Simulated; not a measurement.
## Geometry relaxation of SiH$_{4}$

System: SiH$_{4}$.
Method: RKS PBE0-D4/def2-TZVP.

Figures and captions count atoms from 1; the log counts them from 0 in places.

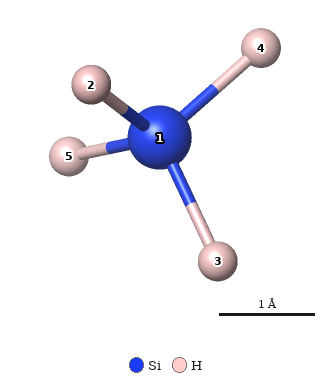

Figure 1. The structure as given in the input (ball-and-stick view, seen at a tilt; atoms are numbered from 1 in the order of the input). Bond lengths as drawn: H–Si 1.48 to 1.49 Å.

**Summary**

```tsv
quantity	value
outcome	converged
total energy	−7939.1200 eV
mean-field energy	−7939.0854 eV
dispersion energy	−0.0346 eV
SCF solution under orbital rotations	stable
largest force (length of the vector) at the end	0.002 eV/Å
dipole moment	0.00 D
hardware	8 threads of AMD EPYC, 31 GiB of memory available, shared host
peak memory	0.52 GiB
```

**Input**
```yaml
crystal:
  periodic: [false, false, false]
  atoms:
    - {symbol: Si, position_ang: [0.602488, -1.714117, 1.713327]}
    - {symbol: H, position_ang: [1.301848, -0.784510, 0.791349]}
    - {symbol: H, position_ang: [-0.028453, -0.945126, 2.816013]}
    - {symbol: H, position_ang: [1.574192, -2.683121, 2.282813]}
    - {symbol: H, position_ang: [-0.448207, -2.455818, 0.969359]}
basis:
  gaussian: {orbitals: def2-TZVP}
hamiltonian: {xc: pbe0, dispersion: d4}
relax: {f_tol: 0.005, max_steps: 200}
```

Run as:
```bash
dft run in.yaml --threads 8 --pin off --events-out ev --progress --plain --max-ram 19148MiB
```

**Log**
```
Functional definition: PBE0
  name "PBE0"
  cite "Adamo & Barone, J. Chem. Phys. 110, 6158 (1999) doi:10.1063/1.478522"
  cite "Perdew, Burke & Ernzerhof, Phys. Rev. Lett. 77, 3865 (1996) doi:10.1103/PhysRevLett.77.3865"
  parent pbe
  parameter a = 0.25
  parameter kappa = 0.804
  parameter beta = 0.06672455060314922
  exchange = (1 - a)*pbe_x(kappa = kappa, mu = beta*pi^2/3) + a*exact_x
  correlation = pbe_c(beta = beta)
444 factors; their error is unknown
mean field evaluation 1: about -7938.7882 eV, gradient 8.5e0 eV
mean field evaluation 2: about -7939.0066 eV, gradient 3.9e0 eV
mean field evaluation 4: about -7939.0510 eV, gradient 7.9e-2 eV
mean field evaluation 8: about -7939.0852 eV, gradient 4.4e-4 eV
mean field -7939.08524614 eV, -291.7560014902 hartree, gradient 1.8e-5 eV, S^2 0.000000; 0 other end points of the search recorded, 0 dependent functions left out
the calculation of the forces begins
reference -7939.08527244 eV, -291.7560024568 hartree; 9, 9 occupied and 52, 52 virtual orbitals, 444 factors
relax step   1: F+E_penalty+E_count = -7939.11982835 eV  Δ(F+E_penalty+E_count) = +0.000e0 eV  max|allowed force component| = 4.816e-2 eV/Å  Δτ_max = 0.0000 Å  (18 SCF iters, accepted)
these checks for a lower state are left out or cut short: starts, cluster_reference, orbital_swaps, neighbouring_geometries, increment
444 factors; their error is unknown
mean field evaluation 16: about -7939.0854 eV, gradient 2.1e-5 eV
mean field -7939.08539123 eV, -291.7560068224 hartree, gradient 2.1e-5 eV, S^2 0.000000; 0 other end points of the search recorded, 0 dependent functions left out
the calculation of the forces begins
reference -7939.08541753 eV, -291.7560077889 hartree; 9, 9 occupied and 52, 52 virtual orbitals, 444 factors
relax step   2: F+E_penalty+E_count = -7939.11997286 eV  Δ(F+E_penalty+E_count) = -1.445e-4 eV  max|allowed force component| = 6.779e-3 eV/Å  Δτ_max = 0.0040 Å  (17 SCF iters, accepted)
these checks for a lower state are left out or cut short: starts, cluster_reference, orbital_swaps, neighbouring_geometries, increment
444 factors; their error is unknown
mean field -7939.08540028 eV, -291.7560071551 hartree, gradient 3.0e-5 eV, S^2 0.000000; 0 other end points of the search recorded, 0 dependent functions left out
the calculation of the forces begins
reference -7939.08542658 eV, -291.7560081216 hartree; 9, 9 occupied and 52, 52 virtual orbitals, 444 factors
relax step   3: F+E_penalty+E_count = -7939.11998153 eV  Δ(F+E_penalty+E_count) = -8.669e-6 eV  max|allowed force component| = 1.573e-3 eV/Å  Δτ_max = 0.0010 Å  (15 SCF iters, accepted)
444 factors; their error is unknown
mean field evaluation 32: about -7939.0854 eV, gradient 2.9e-5 eV
```

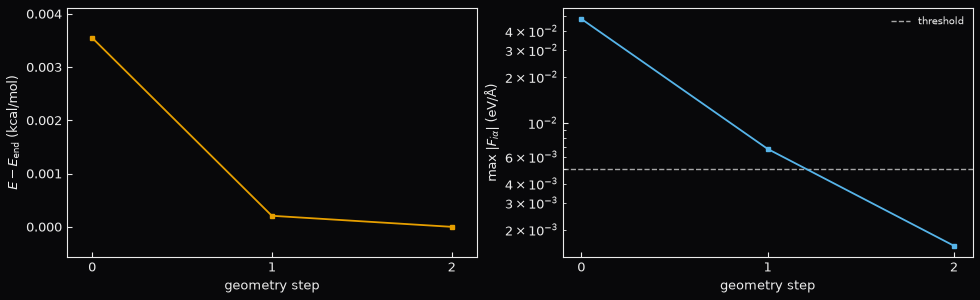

Figure 2. Progress of the relaxation, step by step (the first geometry is step 0 here and step 1 in the log). The energy falls by next to nothing (0.0 kcal/mol) in 2 geometry steps. Largest force component: 0.048 eV/Å at the start, 0.0016 eV/Å at the end. No atom moves by more than 0.005 Å after the best rigid fit.

```
mean field -7939.08540028 eV, -291.7560071551 hartree, gradient 3.0e-5 eV, S^2 0.000000; 1 other end points of the search recorded, 0 dependent functions left out
the calculation of the forces begins
reference -7939.08542658 eV, -291.7560081216 hartree; 9, 9 occupied and 52, 52 virtual orbitals, 444 factors
Total energy: -7939.12000783 eV, -291.7572789589 hartree
Atom 0 at     0.600369    -1.716546     1.714575 Å, force     0.000061     0.000183    -0.000056 eV/Å
Atom 1 at     1.301527    -0.786563     0.793912 Å, force     0.000955     0.001299    -0.001302 eV/Å
Atom 2 at    -0.027622    -0.943284     2.815393 Å, force    -0.000891     0.001064     0.001573 eV/Å
Atom 3 at     1.576263    -2.681120     2.281428 Å, force     0.001383    -0.001450     0.000852 eV/Å
Atom 4 at    -0.448668    -2.455178     0.967553 Å, force    -0.001507    -0.001097    -0.001067 eV/Å
Dipole moment:    -0.000005    -0.000009     0.000003 e Å
```

**Trajectory as extended XYZ (Å, eV, eV/Å), 3 frames, from step=1 to step=3**
```
5
Properties=species:S:1:pos:R:3:forces:R:3 step=1 energy=-7939.11983
Si    0.6025   -1.7141    1.7133   -0.0313  -0.0482   0.0200
H     1.3018   -0.7845    0.7913    0.0061   0.0017   0.0027
H    -0.0285   -0.9451    2.8160    0.0093   0.0096  -0.0080
H     1.5742   -2.6831    2.2828    0.0022   0.0219  -0.0132
H    -0.4482   -2.4558    0.9694    0.0137   0.0150  -0.0015
5
Properties=species:S:1:pos:R:3:forces:R:3 step=2 energy=-7939.11997
Si    0.6000   -1.7169    1.7148    0.0013  -0.0035   0.0001
H     1.3014   -0.7870    0.7945    0.0015   0.0035  -0.0043
H    -0.0275   -0.9426    2.8155   -0.0007  -0.0038  -0.0009
H     1.5771   -2.6810    2.2813   -0.0068   0.0015  -0.0008
H    -0.4492   -2.4553    0.9668    0.0047   0.0023   0.0059
5
Properties=species:S:1:pos:R:3:forces:R:3 step=3 energy=-7939.11998
Si    0.6004   -1.7165    1.7146    0.0001   0.0002  -0.0001
H     1.3015   -0.7866    0.7939    0.0010   0.0013  -0.0013
H    -0.0276   -0.9433    2.8154   -0.0009   0.0011   0.0016
H     1.5763   -2.6811    2.2814    0.0014  -0.0014   0.0009
H    -0.4487   -2.4552    0.9676   -0.0015  -0.0011  -0.0011
```

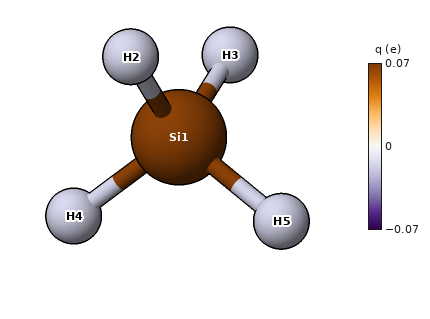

Figure 3. Mulliken charges, as the colour of each atom (ball-and-stick view, seen at an oblique angle; atoms are numbered from 1 in the order of the input; Mulliken charges depend strongly on the basis). By element: Si +0.07 and H −0.02 e.

Run time: the PBE0-D4/def2-TZVP relaxation behind this (5 atoms in its input) needed 0.35 s of wall time on 8 threads of AMD EPYC 9R45. The machine was shared, and the program was a development build.
